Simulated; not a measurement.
# Formation energy of V_O in ZnO

An O vacancy (V_O) in ZnO (P6₃mc), in a supercell of 72 atoms, by r²SCAN. Zero on the horizontal axis is the valence edge.

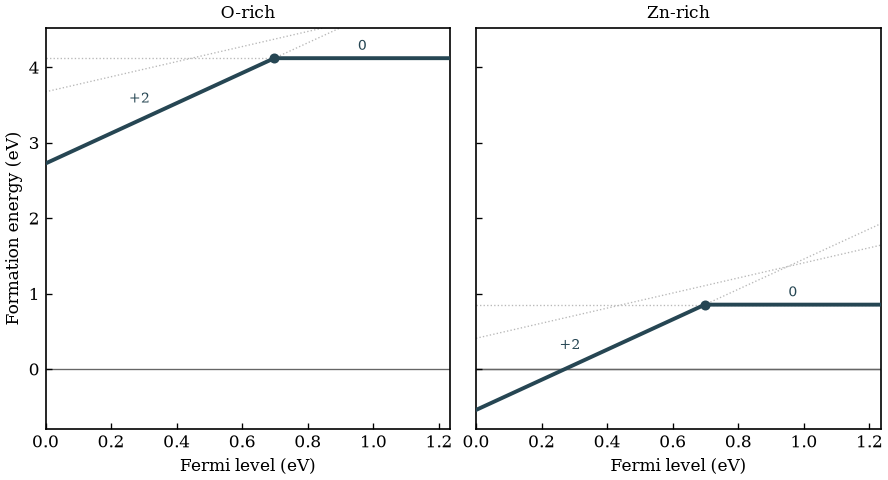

From the valence edge to the conduction edge the lowest charge state goes +2 → 0. The transition level is ε(+2/0) = 0.70 eV, counted from the valence edge. +1 is never the lowest state: the defect goes from +2 straight to 0, which is called negative-U behaviour. Going from O-rich to Zn-rich conditions lowers all formation energies by 3.27 eV and leaves the transition levels where they are. Dotted lines continue the other charge states. Under Zn-rich conditions the energy falls below zero for some positions of the Fermi level, where the crystal would take up the defect by itself. Each limit is set by that element alone; where another compound of these elements is stable, the true range is narrower. Charge states from +2 to −1 were run. In charge state −1 carriers would sit in a band of the host, so it is left out. Charged states carry corrections for the periodic images and the potential's zero, of up to 0.52 eV. The gap is 1.23 eV in r²SCAN, as a rule still less than the measured one.

Unless a measurement is named, the values are calculated.

Measured cost of this study's runs, whether or not they are used above, all on 4 threads of Arm Neoverse V2, shared host:

| run | level | formula | atoms | charge | k-mesh | cutoff | runs | wall time |
| --- | --- | --- | --- | --- | --- | --- | --- | --- |
| relaxation of atoms | r2SCAN, spin-polarised | Zn36O35 | 71 | -1 | 1×1×1 | 500 eV | 1 | 6.6 min |
| relaxation of atoms | r2SCAN | Zn36O35 | 71 | 0 | 1×1×1 | 500 eV | 1 | 2.6 min |
| relaxation of atoms | r2SCAN, spin-polarised | Zn36O35 | 71 | +1 | 1×1×1 | 500 eV | 1 | 5.8 min |
| relaxation of atoms | r2SCAN | Zn36O35 | 71 | +2 | 1×1×1 | 500 eV | 1 | 2.7 min |
| relaxation of atoms and bands | r2SCAN | ZnO | 4 | 0 | 3×3×2 | 500 eV | 1 | 5.4 s |
| SCF and fields at the nuclei, from a saved state | r2SCAN, spin-polarised | Zn36O35 | 71 | -1 | 2×2×2 | 500 eV | 1 | 7 min |
| SCF, from a saved state | r2SCAN | Zn36O35 | 71 | 0 | 2×2×2 | 500 eV | 4 | 2.7 to 3 min each |
| SCF and fields at the nuclei, from a saved state | r2SCAN, spin-polarised | Zn36O35 | 71 | +1 | 2×2×2 | 500 eV | 1 | 6.2 min |
| SCF, from a saved state | r2SCAN | Zn36O35 | 71 | +2 | 2×2×2 | 500 eV | 1 | 2.7 min |
| SCF and bands | r2SCAN | ZnO | 4 | 0 | 6×6×4 | 500 eV | 1 | 4.3 s |
| place-levels (post-processing) | r2SCAN | Zn36O35 | 71 | 0 | – | – | 1 | 0.41 s |

Each time is that of one step. Some steps read the files of earlier runs, which need not all be listed here.
